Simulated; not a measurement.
# Al₂H₂ (singlet): trial inputs and their diagnosis at twist about Al1–Al2 = 150.0°

2 inputs are run for Al₂H₂ (singlet) as typed; the log has to tell whether the result can be used and what must change.

Computed with an electronic-structure code, Gaussian basis. Level: the settings change from run to run.

### Step 1. The system

The geometry derives from a PBE0/def2-TZVP stationary point (not a proven minimum). One half is turned about the bond named; the halves are rigid.

4 atoms, charge 0, spin multiplicity 1.

Atoms are counted from 1 here; the program's logs count them from 0.

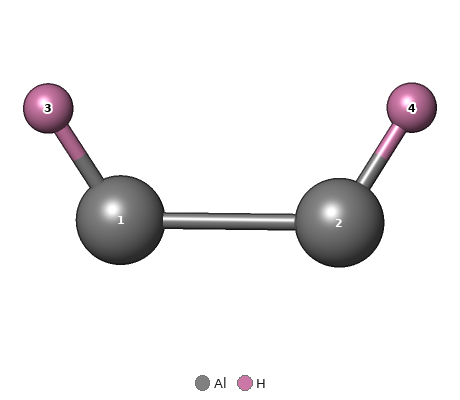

The geometry (aluminium grey, hydrogen pink); atoms are numbered from 1 in the order of the file.

Coordinates:

```csv
atom,x (Å),y (Å),z (Å)
Al1,0.0126,-0.2003,1.3029
Al2,0.0126,0.1067,-1.3139
H3,0.0126,1.0971,2.2770
H4,-0.6884,1.4078,-1.9831
```

### Step 2. Attempt 1

File in.yaml:

```yaml
crystal:
  periodic: [false, false, false]
  atoms:
    - {symbol: Al, position_ang: [0.012623, -0.200291, 1.302900]}
    - {symbol: Al, position_ang: [0.012623, 0.106717, -1.313878]}
    - {symbol: H, position_ang: [0.012623, 1.097111, 2.277027]}
    - {symbol: H, position_ang: [-0.688414, 1.407796, -1.983144]}
basis:
  gaussian: {orbitals: def2-SVP}
correlation: {active_space: {window: {electrons: 2, orbitals: 2}, states: [{multiplicity: 1, weights: [1, 1, 0.5, 1]}], root: 3}}
```

Launch:

```
$ dft run in.yaml --threads 1 --pin off --events-out ev --progress --plain --max-ram 2393MiB
```

The program printed:

```text
Functional definition: HF
  name "HF"
  cite "Fock, Z. Phys. 61, 126 (1930) doi:10.1007/BF01340294"
  parent pbe
  exchange = exact_x
  correlation = 0
747 factors; integrals over basis functions are off by at most 1.4e-7 eV
mean field evaluation 1: about -13189.1921 eV, gradient 9.3e0 eV
mean field evaluation 2: about -13189.1943 eV, gradient 9.3e0 eV
mean field evaluation 4: about -13189.7818 eV, gradient 7.1e-1 eV
mean field evaluation 8: about -13189.7989 eV, gradient 2.4e-3 eV
mean field -13189.79852502 eV, -484.7161554280 hartree, gradient 2.6e-6 eV, S^2 0.000000; 0 other end points of the search recorded, 0 dependent functions left out
reference -13189.79852502 eV, -484.7161554280 hartree; 14, 14 occupied and 32, 32 virtual orbitals, 747 factors
Error: 4 states are sought, and the space of determinants holds 3 states of this symmetry and spin
```

Wall time 0.3 s (1 thread of Intel Xeon Platinum 8488C, shared host).

What is wrong: The run stopped with an error. It says: «4 states are sought, and the space of determinants holds 3 states of this symmetry and spin». Cure: ask for fewer states or enlarge the space.

### Step 3. Attempt 2

File in.yaml:

```yaml
crystal:
  periodic: [false, false, false]
  atoms:
    - {symbol: Al, position_ang: [0.012623, -0.200291, 1.302900]}
    - {symbol: Al, position_ang: [0.012623, 0.106717, -1.313878]}
    - {symbol: H, position_ang: [0.012623, 1.097111, 2.277027]}
    - {symbol: H, position_ang: [-0.688414, 1.407796, -1.983144]}
basis:
  gaussian: {orbitals: def2-SVPD}
correlation: {method: fic_mrcisd_q, electrons: outside_noble_gas, active_space: {window: {electrons: 2, orbitals: 2}, states: [{multiplicity: 1, weights: [1, 1]}], root: 2}}
```

Launched as before.

The program printed:

```text
Error: the active space averages no state 2, counted from zero
```

Run time: 0.03 s. Hardware: 1 thread of Intel Xeon Platinum 8488C, shared host.

What is wrong: The run was refused. The root asked for lies beyond the states averaged. Fix: average more states or name a lower root.

### Step 4. Summary

```csv
attempt,level,ended,cause,time
1,"CASSCF(2,2)/def2-SVP",stopped by an error,"4 states are sought, and the space of determinants holds 3 states of this symmetry and spin",0.3 s
2,"MRCISD+Q(2,2)/def2-SVPD",refused,the root asked for lies beyond the states averaged,0.03 s
```

1 stopped by an error, 1 refused.
